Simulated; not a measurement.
# The crystal structure of Fe₂B

Fe₂B in the tetragonal space group I4/mcm; a = 4.948 Å and c = 4.115 Å. This is the relaxed structure, by PBEsol with D3(BJ) dispersion.

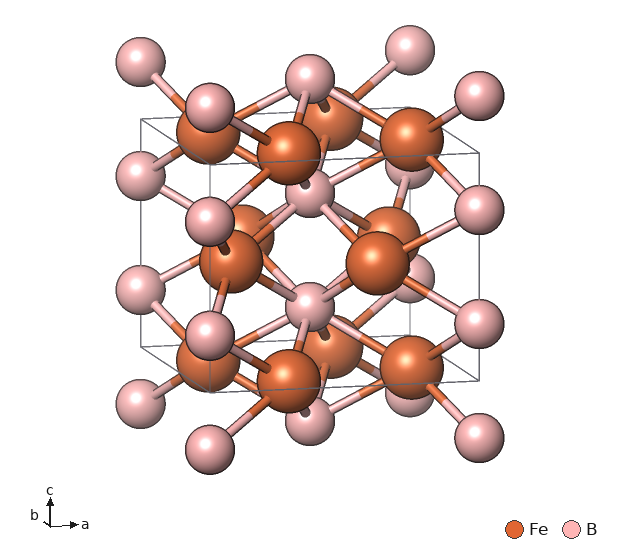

Thin lines mark the conventional cell. Atoms beyond the cell are drawn where they complete the neighbours of those inside.

Around each Fe lie four B, 2.12 Å away. Each B is bound to eight Fe. The bonds link all atoms into one three-dimensional net.

The conventional cell holds 4 formula units in 100.7 Å³, which makes a density of 8.08 g/cm³.

Measured cost: 49 s on 4 threads of Intel Xeon Platinum 8559C (Emerald Rapids), shared host (cell relaxation, PBEsol+D3(BJ), spin-polarised, Fe2B, 6 atoms, k-mesh 10×10×10, cutoff 420 eV).
